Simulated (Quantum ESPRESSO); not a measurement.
# Infrared spectrum of MgO₂ from first principles

MgO₂ in the trigonal space group R3̄m, with a = 3.169 Å and c = 10.370 Å. The modes were computed with PBEsol in Quantum ESPRESSO (a plane-wave cutoff of 1252 eV and 9 × 9 × 9 k-points), at the computed lattice constants. Each line is drawn with a width of 12 cm⁻¹, chosen for the plot; the lines are those of transverse modes, and the longitudinal ones of polar modes lie higher.

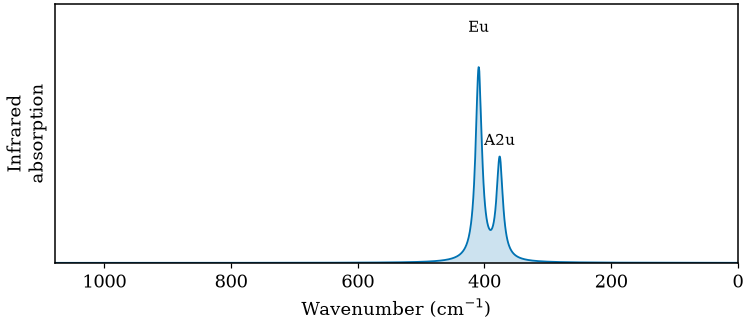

Of the 9 modes at the zone centre three are acoustic. The other 6 lie at four frequencies. In the infrared spectrum the Eu mode at 409.1 cm⁻¹ is the strongest.

| frequency (cm⁻¹) | modes | symmetry | infrared (strongest = 100) |
| --- | --- | --- | --- |
| 303.9 | 2 | Eg | 0 |
| 376.0 | 1 | A2u | 52 |
| 409.1 | 2 | Eu | 100 |
| 944.8 | 1 | A1g | 0 |

The structure is taken as given: this run doesn't tell whether it is the form that the compound takes at room conditions.

Wall times in the study that this comes from, which may hold more runs than are used here (PBEsol, MgO2, 3 atoms, k-mesh 9×9×9, cutoff 92 Ry), on shared hosts:

| program | run | hardware | wall time |
| --- | --- | --- | --- |
| Quantum ESPRESSO's pw.x | SCF | 4 MPI ranks of Arm Neoverse V2 | 16 s |
| Quantum ESPRESSO's ph.x | phonons by linear response | 4 MPI ranks of Arm Neoverse V2 | 8.6 min |
| Quantum ESPRESSO's dynmat.x | zone-centre modes, IR and Raman | 1 thread of Arm Neoverse V2 | 0.45 s |

Each time is that of one step. Some steps read the files of earlier runs, which need not all be listed here.

[This study's Quantum ESPRESSO runs used version 7.5.]
